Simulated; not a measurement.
# Monolayer MoS2 with one adsorbed Ag in a 2 × 2 cell: relaxation and tunnelling images

Aim: relax monolayer MoS2 with one adsorbed Ag in a 2 × 2 cell, then simulate its STM images at several biases, and see how charge moves on adsorption.

Method: DFT PBE+D3(BJ), scalar-relativistic, plane waves, PAW.

### 1 The system as given

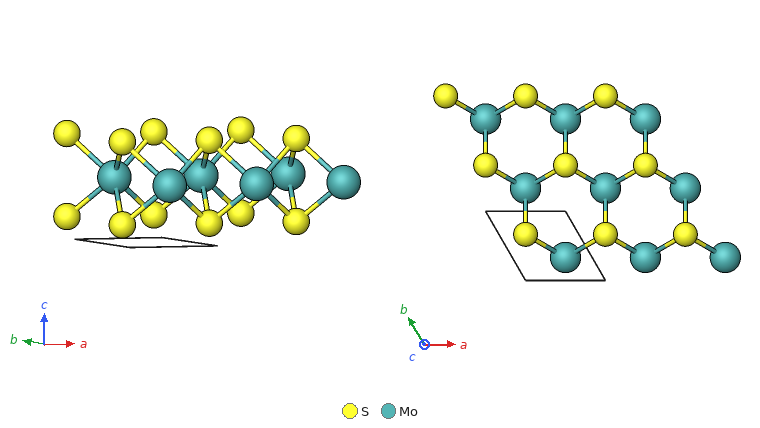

The starting structure, seen from the side (left, normal up) and from above (right) (sulfur yellow, molybdenum teal; 3×3 surface cells (two deep in side views), with atoms on the cell's edges repeated; the outline under the slab is one cell, and the vacuum is left out).

Coordinates:

```
S Mo
1.0
     3.16300    0.00000    0.00000
    -1.58150    2.73924    0.00000
     0.00000    0.00000   21.00349
S Mo
2 1
Direct
  0.33333 0.66667 0.42850
  0.33333 0.66667 0.57150
  0.66667 0.33333 0.50001
```

Free-standing sheet.

### 2 Relaxing the sheet and its cell in the plane

File input.yaml:

```yaml
crystal:
  lattice:
    - [3.16300071, 0.0, 0.0]
    - [-1.58150036, 2.73923897, 0.0]
    - [0.0, 0.0, 21.0034932494]
  atoms:
    - { symbol: S, position: [0.33333333, 0.66666667, 0.4285001496] }
    - { symbol: Mo, position: [0.66666667, 0.33333333, 0.50001458], spin: 1.0 }
    - { symbol: S, position: [0.33333333, 0.66666667, 0.5714998504] }
basis:
  ecutwfc: 420.0
  fft_grid_basis: typed
kpoints:
  mp_grid: { grid: [12, 12, 1] }
hamiltonian:
  xc: pbe
  dispersion: d3bj
  pseudopotentials: { kind: paw }
scf:
  occupations: { method: gaussian, width: 0.05 }
output:
  forces: true
  eigenvalues: true
  populations: true
  stress: true
efield:
  axis: 3
  dipole_correction: true
  ramp_width: 0.04
magnetization:
  spin_polarized: true
relax:
  adjacent_minimum: "off"
  f_tol: 0.02
  max_steps: 60
  cell: { fix: [c, alpha, beta], stress_tol: 0.05 }
```

The run is started by

```console
$ dft run input.yaml --threads 4 --pin off --max-ram 8847MiB --backend cpu --events-out ev --progress --plain --runs-dir out
```

What it wrote:

```text
Warning: RAYON_NUM_THREADS=4 ignored (pool sized by the plan → 4); use --threads N
Engine: dft, aarch64-unknown-linux-gnu
Pseudopotentials: kind: paw
Pseudopotential: S, paw, valence charge 6, recommended cutoff 420 eV (normal), S.paw
Pseudopotential: Mo, paw, valence charge 14, recommended cutoff 420 eV (normal), Mo.paw
Functional definition: PBE
  parameter kappa = 0.804
  parameter beta = 0.06672455060314922
  exchange = pbe_x(kappa = kappa, mu = beta*pi^2/3)
  correlation = pbe_c(beta = beta)
Crystal: 3 atoms, lattice volume = 181.979 Å³
Basis set: ecut = 420 eV, 3503 PW (Γ), exchange–correlation on 48×48×288 points (8 copies of the dense FFT grid, shifted against one another)
Bands: 18, of which v1, the nominal top of the filled ones, is band 13 counted from 1 (12 counted from 0)
Symmetry: 6 space group operations
k-points: 19 of 144 (time reversal used)
Non-local potential: S, projectors of the file, l = 0: 2, l = 1: 2, l = 2: 2
Non-local potential: Mo, projectors of the file, l = 0: 3, l = 1: 2, l = 2: 2, l = 3: 1
PAW form: soft (Blöchl's): semilocal exchange-correlation on the pseudo side does not see the compensation charge
PAW one-centre angular grid: S, 110 points (default); XC on 64 Gauss nodes
PAW one-centre angular grid: Mo, 590 points (default); XC on 64 Gauss nodes
Initial density: superposition of atomic densities (neutral atoms: chi_scale 0, normalization atom)
Starting moments: Σ|m| = 1 μB on 1 of 3 sites
Initial wavefunctions: pseudopotential atomic-orbital guess
Functional: x = pbe(κ = 0.804, μ = 0.2195149727645171), c = pbe(β = 0.06672455060314922)
SCF iter   1: F=—  HF=-6764.858893 eV  |F-HF|=—  |Δ(HF+E_count)|=         —  Δρ=2.63e-2 (↑2.63e-2 ↓1.76e-2)  dr2=4.08e0  dr2_m=1.30e-1  M=0.000 μB ∫|m|=0.460 μB  β_m=0.30  ethr=3.10e-3  p=-0.000 e·Å  D=-5.01e-9 V/Å  ΔV_dip=0.00 eV  dr2_dipole=4.78e-8  V_vac-E_F(+/−)=5.78/5.78 eV  ⟨swp⟩=10.9  Hψ=5265  notcnv=0
Mixer restart at iter 1: flushing history
efield: sawtooth ramp at fractional position 0.9800 (placed from the atoms, in the widest stretch of the axis that holds none; the zero of the levels goes with the place), width 0.0400; the density the first Hamiltonian is built on has a dipole p = -0.000 e·Å; the dipole correction subtracts the counter field D = -5.01e-9 V/Å, which shifts the + side's vacuum level by +0.00 eV against the − side's; the planar-averaged density in the ramp window peaks in size at 2.1e-6 e/Å³
preconditioner: auto → none  [insulator: Δε(μ)=0.511 eV  Ē_g=9.704 eV  σ=0.050 eV  W_gap=1.00  n_scr=12 (ndim 8)  ℏωp=11.7 eV  f_vac=0.674  D(μ)=0.00/eV (n_scr^D=0)  ε∞_Penn≈2.4]
SCF iter   2: F=—  HF=-6763.703636 eV  |F-HF|=—  |Δ(HF+E_count)|=    1.16e0  Δρ=1.09e-2 (↑1.09e-2 ↓9.60e-3)  dr2=5.04e-1  dr2_m=6.43e-2  M=0.000 μB ∫|m|=0.421 μB  β_m=0.30  ethr=3.10e-3  p=-0.000 e·Å  D=-9.25e-5 V/Å  ΔV_dip=0.00 eV  dr2_dipole=1.67e-7  V_vac-E_F(+/−)=5.94/5.93 eV  ⟨swp⟩=3.0  Hψ=1756  notcnv=0  defer=38  κ⁻¹=1.0e0(r=1)
SCF iter   3: F=—  HF=-6763.621015 eV  |F-HF|=—  |Δ(HF+E_count)|=   8.26e-2  Δρ=7.99e-3 (↑7.99e-3 ↓6.08e-3)  dr2=1.13e-1  dr2_m=3.62e-2  M=0.000 μB ∫|m|=0.351 μB  β_m=0.30  ethr=1.94e-3  p=0.000 e·Å  D=8.79e-5 V/Å  ΔV_dip=-0.00 eV  dr2_dipole=7.19e-7  V_vac-E_F(+/−)=5.26/5.26 eV  ⟨swp⟩=2.1  Hψ=1213  notcnv=0  defer=37  κ⁻¹=8.5e-2(r=2)
SCF iter   4: F=—  HF=-6763.694799 eV  |F-HF|=—  |Δ(HF+E_count)|=         —  Δρ=5.41e-3 (↑5.19e-3 ↓5.41e-3)  dr2=2.73e-2  dr2_m=3.27e-2  M=0.000 μB ∫|m|=0.100 μB  β_m=0.30  ethr=4.34e-4  p=-0.000 e·Å  D=-3.49e-4 V/Å  ΔV_dip=0.01 eV  dr2_dipole=5.26e-6  V_vac-E_F(+/−)=5.16/5.15 eV  ⟨swp⟩=2.3  Hψ=1225  notcnv=0  defer=37  κ⁻¹=8.5e-2(r=2)
SCF iter   5: F=—  HF=-6763.688526 eV  |F-HF|=—  |Δ(HF+E_count)|=   6.27e-3  Δρ=3.73e-3 (↑3.50e-3 ↓3.73e-3)  dr2=1.11e-2  dr2_m=1.61e-2  M=0.000 μB ∫|m|=0.080 μB  β_m=0.30  ethr=1.05e-4  p=0.001 e·Å  D=5.82e-4 V/Å  ΔV_dip=-0.01 eV  dr2_dipole=1.71e-5  V_vac-E_F(+/−)=5.14/5.15 eV  ⟨swp⟩=1.4  Hψ=701  notcnv=0  defer=37  κ⁻¹=1.9e-3(r=3)
SCF iter   6: F=—  HF=-6763.686148 eV  |F-HF|=—  |Δ(HF+E_count)|=   2.38e-3  Δρ=7.95e-4 (↑7.95e-4 ↓6.35e-4)  dr2=5.01e-3  dr2_m=6.40e-4  M=0.000 μB ∫|m|=0.027 μB  β_m=0.30  ethr=4.28e-5  p=-0.005 e·Å  D=-4.57e-3 V/Å  ΔV_dip=0.10 eV  dr2_dipole=1.12e-3  V_vac-E_F(+/−)=5.16/5.07 eV  ⟨swp⟩=2.0  Hψ=1238  notcnv=0  defer=37  κ⁻¹=6.9e-4(r=4)
SCF iter   7: F=—  HF=-6763.685657 eV  |F-HF|=—  |Δ(HF+E_count)|=   4.92e-4  Δρ=6.26e-4 (↑6.26e-4 ↓5.32e-4)  dr2=3.29e-4  dr2_m=4.34e-4  M=0.000 μB ∫|m|=0.024 μB  β_m=0.30  ethr=1.93e-5  p=0.000 e·Å  D=2.67e-4 V/Å  ΔV_dip=-0.01 eV  dr2_dipole=4.39e-6  V_vac-E_F(+/−)=5.11/5.12 eV  ⟨swp⟩=1.9  Hψ=769  notcnv=0  defer=37  κ⁻¹=5.2e-6(r=5)
SCF iter   8: F=—  HF=-6763.685989 eV  |F-HF|=—  |Δ(HF+E_count)|=   3.32e-4  Δρ=3.20e-4 (↑1.74e-4 ↓3.20e-4)  dr2=8.71e-4  dr2_m=1.34e-5  M=0.000 μB ∫|m|=0.005 μB  β_m=0.30  ethr=1.26e-6  p=-0.000 e·Å  D=-3.11e-4 V/Å  ΔV_dip=0.01 eV  dr2_dipole=4.79e-6  V_vac-E_F(+/−)=5.13/5.13 eV  ⟨swp⟩=3.0  Hψ=1393  notcnv=0  defer=37  κ⁻¹=1.8e-6(r=6)
SCF iter   9: F=—  HF=-6763.685866 eV  |F-HF|=—  |Δ(HF+E_count)|=   1.23e-4  Δρ=1.03e-4 (↑1.03e-4 ↓6.38e-5)  dr2=4.78e-5  dr2_m=5.16e-6  M=0.000 μB ∫|m|=0.003 μB  β_m=0.30  ethr=1.26e-6  p=0.000 e·Å  D=3.00e-5 V/Å  ΔV_dip=-0.00 eV  dr2_dipole=9.49e-8  V_vac-E_F(+/−)=5.12/5.12 eV  ⟨swp⟩=2.1  Hψ=1134  notcnv=0  defer=37  κ⁻¹=7.4e-7(r=7)
SCF iter  10: F=—  HF=-6763.685872 eV  |F-HF|=—  |Δ(HF+E_count)|=   6.55e-6  Δρ=2.86e-5 (↑1.77e-5 ↓2.86e-5)  dr2=3.83e-6  dr2_m=5.26e-7  M=0.000 μB ∫|m|=0.001 μB  β_m=0.30  ethr=1.84e-7  p=-0.000 e·Å  D=-1.62e-5 V/Å  ΔV_dip=0.00 eV  dr2_dipole=2.79e-9  V_vac-E_F(+/−)=5.12/5.12 eV  ⟨swp⟩=2.5  Hψ=1174  notcnv=0  defer=37  κ⁻¹=9.0e-8(r=8)
SCF iter  11: F=—  HF=-6763.685872 eV  |F-HF|=—  |Δ(HF+E_count)|=   1.99e-7  Δρ=1.22e-5 (↑8.64e-6 ↓1.22e-5)  dr2=2.35e-7  dr2_m=7.31e-8  M=0.000 μB ∫|m|=0.000 μB  β_m=0.30  ethr=1.47e-8  p=-0.000 e·Å  D=-4.01e-5 V/Å  ΔV_dip=0.00 eV  dr2_dipole=4.66e-9  V_vac-E_F(+/−)=5.12/5.12 eV  ⟨swp⟩=2.4  Hψ=1090  notcnv=0  defer=37  κ⁻¹=1.2e-7(r=8)
SCF iter  12: F=—  HF=-6763.685872 eV  |F-HF|=—  |Δ(HF+E_count)|=   9.13e-8  Δρ=2.80e-6 (↑2.14e-6 ↓2.80e-6)  dr2=2.75e-8  dr2_m=4.96e-9  M=0.000 μB ∫|m|=0.000 μB  β_m=0.30  ethr=9.05e-10  p=-0.000 e·Å  D=-3.42e-5 V/Å  ΔV_dip=0.00 eV  dr2_dipole=2.08e-10  V_vac-E_F(+/−)=5.12/5.12 eV  ⟨swp⟩=2.6  Hψ=1255  notcnv=0  defer=37  κ⁻¹=3.7e-7(r=8)
SCF iter  13: F=—  HF=-6763.685872 eV  |F-HF|=—  |Δ(HF+E_count)|=   4.30e-9  Δρ=1.90e-6 (↑1.90e-6 ↓8.84e-7)  dr2=1.68e-8  dr2_m=1.42e-9  M=0.000 μB ∫|m|=0.000 μB  β_m=0.30  ethr=1.06e-10  p=-0.000 e·Å  D=-2.94e-5 V/Å  ΔV_dip=0.00 eV  dr2_dipole=3.59e-11  V_vac-E_F(+/−)=5.12/5.12 eV  ⟨swp⟩=2.3  Hψ=1225  notcnv=0  defer=37  κ⁻¹=7.5e-8(r=8)
SCF iter  14: F=—  HF=-6763.685872 eV  |F-HF|=—  |Δ(HF+E_count)|=   1.13e-9  Δρ=4.80e-7 (↑4.80e-7 ↓3.81e-7)  dr2=1.39e-10  dr2_m=2.50e-10  M=0.000 μB ∫|m|=0.000 μB  β_m=0.30  ethr=6.47e-11  p=-0.000 e·Å  D=-2.94e-5 V/Å  ΔV_dip=0.00 eV  dr2_dipole=7.07e-13  V_vac-E_F(+/−)=5.12/5.12 eV  ⟨swp⟩=2.4  Hψ=1091  notcnv=0  defer=37  κ⁻¹=2.3e-8(r=8)
SCF iter  15: F=—  HF=-6763.685872 eV  |F-HF|=—  |Δ(HF+E_count)|=  4.43e-10  Δρ=2.06e-7 (↑1.77e-7 ↓2.06e-7)  dr2=6.35e-11  dr2_m=4.34e-11  M=0.000 μB ∫|m|=0.000 μB  β_m=0.30  ethr=1.00e-12  p=-0.000 e·Å  D=-2.99e-5 V/Å  ΔV_dip=0.00 eV  dr2_dipole=3.21e-14  V_vac-E_F(+/−)=5.12/5.12 eV  ⟨swp⟩=9.6  Hψ=3301  notcnv=0  κ⁻¹=1.6e-8(r=8)
SCF iter  16: F=-6763.685872 eV  HF=-6763.685872 eV  |F-HF|=3.64e-12  |Δ(HF+E_count)|=  6.18e-11  Δρ=7.60e-8 (↑6.95e-8 ↓7.60e-8)  dr2=1.22e-11  dr2_m=6.25e-12  M=0.000 μB ∫|m|=0.000 μB  ethr=1.00e-12  p=-0.000 e·Å  D=-2.98e-5 V/Å  ΔV_dip=0.00 eV  dr2_dipole=7.51e-13  V_vac-E_F(+/−)=5.12/5.12 eV  ⟨swp⟩=2.1  Hψ=991  notcnv=0
WARN: the starting moments were not kept: the SCF closed with an absolute magnetisation of 4.5e-6 μB, where they sum to 1 μB in size (1 site). That is at most 0.1 of that sum. Measured as dr2_m measures the in/out step, that magnetisation stands 2.3e-12 eV from none, at or under the dr2_threshold of 1.0e-7 eV: it is no larger than a step whose dr2_m would equal this threshold. The system may hold no moment; this SCF shows only that its start led to no more than that. To try another start: raise the starting moments (crystal.atoms[].spin, magnetization.per_species, magnetization.initial_magnetization, or on a non-collinear deck that types none of these the spinor_matrix: blocks that start its atoms; where the total moment is fixed, keep their sum and leave initial_magnetization as it is; typed ones take the place of any that the run laid by itself, positive ones on a crystal's lanthanoids without a Hubbard term where scf.initial_density.shell_occupations: [] is typed) or, if the notice of its spin-set hold's release reads "site moments contracting" or "site moments show no strong build", lengthen the hold (scf.mixing.spin_hold: { on: { confirm: 4 } }). Each may lead to a state that holds a moment. A second SCF, from the converged charge density, with the starting moments and any scf.initial_density.shell_occupations laid on it anew, would have followed, and was not run: the deck does not ask for one (magnetization.retry_lost_moments is false, the default). To let it run, set magnetization.retry_lost_moments: true and run the deck again, where that key's refused combinations let it; where memory then withholds it, that run's warning says so.
SCF 1 converged in 16 iterations: F = -6763.685872 eV  dr2 = 1.22e-11
relax step   1: F+E_penalty+E_count = -6763.68587220 eV  Δ(F+E_penalty+E_count) = +0.000e0 eV  max|allowed force component| = 1.295e0 eV/Å  Δτ_max = 0.0000 Å  P = +1.803 GPa  Ω = 181.979 Å³  fix = [c, alpha, beta]  reactions: c +3.407 GPa  (16 SCF iters, dr2 threshold 1.00e-7 eV, accepted)
[... 22 lines left out ...]
relax step   2: F+E_penalty+E_count = -6763.73032990 eV  Δ(F+E_penalty+E_count) = -4.446e-2 eV  max|allowed force component| = 5.709e-1 eV/Å  Δτ_max = 0.1116 Å  P = -0.165 GPa  Ω = 176.070 Å³  energy of the carried Pulay correction = +2.088e-4 eV  fix = [c, alpha, beta]  reactions: c -1.680 GPa  (12 SCF iters, dr2 threshold 3.00e-7 eV, accepted)
[... 18 lines left out ...]
relax step   3: F+E_penalty+E_count = -6763.76523334 eV  Δ(F+E_penalty+E_count) = -3.490e-2 eV  max|allowed force component| = 3.628e-2 eV/Å  Δτ_max = 0.0434 Å  P = -0.030 GPa  Ω = 180.756 Å³  energy of the carried Pulay correction = +4.266e-5 eV  fix = [c, alpha, beta]  reactions: c -0.105 GPa  (11 SCF iters, dr2 threshold 3.00e-7 eV, accepted)
[... 15 lines left out ...]
relax step   4: F+E_penalty+E_count = -6763.76531898 eV  Δ(F+E_penalty+E_count) = -8.564e-5 eV  max|allowed force component| = 9.058e-4 eV/Å  Δτ_max = 0.0025 Å  P = -0.000 GPa  Ω = 180.939 Å³  energy of the carried Pulay correction = +3.625e-5 eV  fix = [c, alpha, beta]  reactions: c -0.002 GPa  (9 SCF iters, dr2 threshold 8.23e-8 eV, accepted)
[... 13 lines left out ...]
relax step   5: F+E_penalty+E_count = -6763.76528348 eV  Δ(F+E_penalty+E_count) = +3.550e-5 eV  max|allowed force component| = 9.258e-4 eV/Å  Δτ_max = 0.0000 Å  P = -0.000 GPa  Ω = 180.939 Å³  fix = [c, alpha, beta]  reactions: c -0.002 GPa  stress off target by 2.45e-4 GPa on what of the cell is left free  SCF on the basis re-selected at this cell (its energy is not comparable with the rows above)  (7 SCF iters)
basis re-selected at this cell: Δ(F+E_penalty+E_count) = +3.550e-5 eV, ΔP = -0.000 GPa vs the last step (what re-selecting the basis moved, of the pressure what is left beyond the Pulay correction that the steps carried, after the strain that the cell walked since its last selection, with what the two solves' SCF thresholds leave and, on support functions, any second-order correction that the steps lacked; it is no measure of the basis error at this ecutwfc). This SCF's stress stands 2.45e-4 GPa from its target on what of the cell is left free (relax.cell.stress_tol is 5.00e-2 GPa) and its largest allowed force component is 9.26e-4 eV/Å (relax.f_tol is 2.00e-2 eV/Å): within both
SCF converged after 7 iterations
Stability not checked: this state was not tested for a lower state beside it, because the mixer in use, unlike msr1, does not test its closes by its own steps (another_mixer; see scf.mixing.algorithm and scf.lower_state_search)
Magnetization: 0.0000 μB (13.0000 up, 13.0000 down)
Absolute magnetization: 0.0000 μB (∫|ρ↑−ρ↓|, with the PAW one-centre terms)
Spin contamination: 0.0000 ħ² per cell (⟨S²⟩ above its minimum at these occupations)
Per-site moments (μB) at R_I (Å): [(-5.289869185920594e-8, 0.9910850934558102), (1.0080141692429719e-7, 0.991083322504864), (-5.239748270882721e-8, 0.991083322504864)]
Free energy (F): -6763.765283 eV
Harris-Foulkes:  -6763.765283 eV  (|F-HF|=2.73e-12)
Internal energy: -6763.765283 eV  (E = F + TS)
E sigma→0 (E₀):  -6763.765283 eV
Fermi energy:    -0.252417 eV
Dipole field:    D = -0.000000 V/Å  (p = -0.000000 e·Å, saw-weighted, corrected)
Work function:   Φ+ = 5.0320 eV   Φ− = 5.0320 eV
Levels:          The Fermi level and band energies are counted from a zero that moves with the ramp; work functions are not
--- Per-component energies (eV) ---
  E_band       = -451.566165
  E_kinetic    = 656.250483
  E_local      = -17374.905991  (includes V_loc(G=0)·N_el)
  E_nonlocal   = 199.139687
  E_hartree    = 8313.172078
  E_xc         = -378.541891
  E_vxc        = -405.027761  (∫ρ·V_xc dr)
  E_paw        = -4401.551157  (= ΣΔE_a)
  E_vpaw       = -153.366788  (= ΣTr[D̂ρ^β])
  E_aug_tail   = 0.000040  (compensation charges beyond the density's cutoff)
  E_efield     = 0.000000  (sawtooth field / dipole correction)
  E_vefield    = 0.000000  (∫n·V_field dr)
  E_ewald      = 6223.629852
  E_disp       = -0.958385  (pairwise vdW)
  E_smearing   = -0.000000  (= −TS)
  E_closure    = -0.000000  (closes the sum)
  Σ components = -6763.765283   (vs F -6763.765283, Δ=0.00e0)
--- Forces (eV/Å), atoms counted from 1 ---
  atom   1  S     -0.00000000     0.00000000    -0.00082481
  atom   2  Mo    -0.00000000     0.00000000    -0.00010097
  atom   3  S      0.00000000     0.00000000     0.00092586
  max |Σ_I F_I| component: 7.87e-8 eV/Å
--- Stress (GPa, compression-positive) ---
        0.000245       0.000000       0.000000
        0.000000       0.000245      -0.000000
        0.000000      -0.000000      -0.001567
  P = ⅓ Tr σ = -0.0004 GPa (-0.004 kbar)
--- Band table (eV; the first three rows and the last of 38) ---
  k-point 0 ↑: bands = ["-61.9757", "-36.1327", "-35.8918", "-35.8918", "-15.3107", "-14.0012", "-6.8213", "-3.7147", "-3.7147", "-2.9935", "-2.5893", "-2.5893", "-1.2224", "1.6988", "1.6988", "1.9353", "1.9353", "4.2648"]
  k-point 1 ↑: bands = ["-61.9729", "-36.1272", "-35.9199", "-35.8982", "-15.2044", "-13.9569", "-6.7001", "-3.9498", "-3.6036", "-3.4455", "-2.7581", "-2.3020", "-1.2656", "1.5600", "1.6384", "1.8159", "1.8816", "4.4414"]
  k-point 2 ↑: bands = ["-61.9652", "-36.1121", "-35.9959", "-35.9155", "-14.9018", "-13.8309", "-6.3958", "-4.4886", "-4.0952", "-3.2943", "-3.1546", "-2.2305", "-1.4794", "1.1675", "1.5007", "1.5406", "2.2974", "4.8615"]
  k-point 18 ↓: bands = ["-61.9282", "-36.1977", "-36.1518", "-36.0395", "-13.0724", "-13.0412", "-6.6245", "-5.7898", "-5.2575", "-4.6917", "-4.0582", "-3.3398", "-1.1409", "0.6361", "1.8953", "2.4755", "3.8629", "6.1547"]
--- Relaxed structure (4 steps of the walk, 4 accepted, 1 SCFs on fresh bases) ---
  F+E_penalty+E_count = -6763.76528348 eV   max|allowed force component| = 9.258e-4 eV/Å   (the final SCF, on the basis selected at the relaxed cell)
  cell:  # Å, volume = 180.9389 Å³
    - [3.153951011324963, 2.8784920224663796e-9, 8.603824663441207e-83]
    - [-1.5769755081553287, 2.731401696659794, 1.4252487035097429e-82]
    - [5.7132574190775e-82, 1.4226842070680618e-81, 21.0034932494]
  atoms:
    - { symbol: S, position: [0.3333333333333334, 0.6666666666666669, 0.4253779406143788] }
    - { symbol: Mo, position: [0.6666666666666667, 0.33333333333333337, 0.5000049644406711] }
    - { symbol: S, position: [0.3333333333333334, 0.6666666666666669, 0.5746316749449499] }
--- Löwdin populations: 3 sites ---
  site symbol       q [e]    m [muB]
     0      S      6.0587    -0.0000
     1     Mo     13.6780     0.0000
     2      S      6.0587    -0.0000
  spilling = 0.007870 (of n_electrons = 26.000000)
```

Wall time 19 s (4 threads of Arm Neoverse V2, shared host); peak memory 0.52 GiB.

Step by step:

```csv
step,energy from step 1 (eV/cell),largest force component (eV/Å)
1,0.0000,1.2953
2,-0.0445,0.5709
3,-0.0794,0.0363
4,-0.0794,0.0009
5,-0.0794,0.0009
```

Step 1 is the start. Step 5 repeats the geometry before it on a plane-wave basis chosen anew for that cell, so its energy need not be comparable with the rows above.

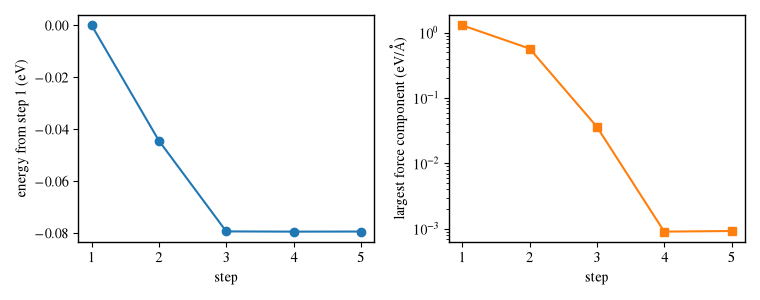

Energy and largest force along the relaxation.

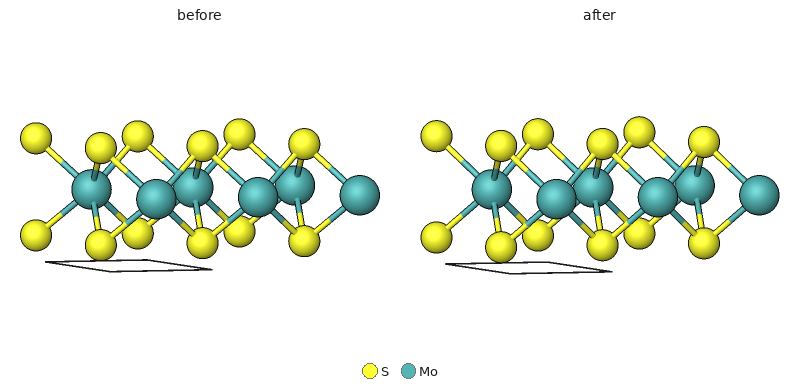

Before and after, at one scale. The change is too small to see at this scale.

|  | before | after | change |
| --- | --- | --- | --- |
| a (Å) | 3.163 | 3.154 | -0.3 % |
| b (Å) | 3.163 | 3.154 | -0.3 % |
| γ (°) | 120.00 | 120.00 | -0.0 % |
| thickness between outer atoms (Å) | 3.003 | 3.135 | +4.4 % |

The cell repeats along c, and a dipole correction in the vacuum removes the field between the copies.

This gives gap on the mesh 1.78 eV.

### 3 The cell for the images

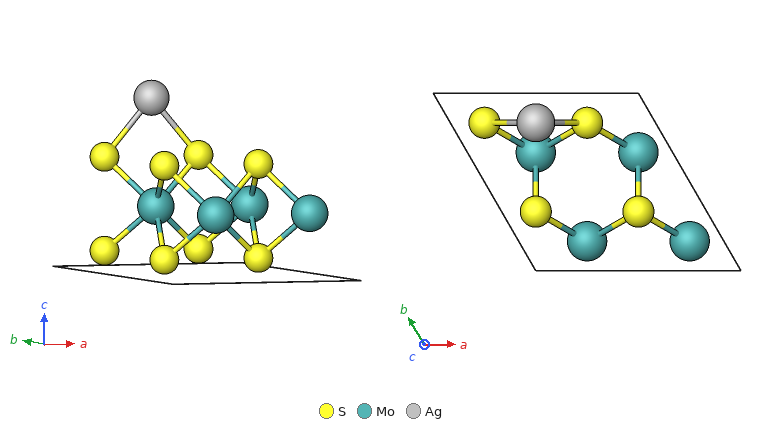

Ag at a bridge S-S site before relaxation, seen from the side (left, normal up) and from above (right); sulfur yellow, molybdenum teal, silver light grey. 1×1 surface cells are drawn, with atoms on the cell's edges repeated; the outline under the slab is one cell, and the vacuum is left out.

[end of part 1 of 4]
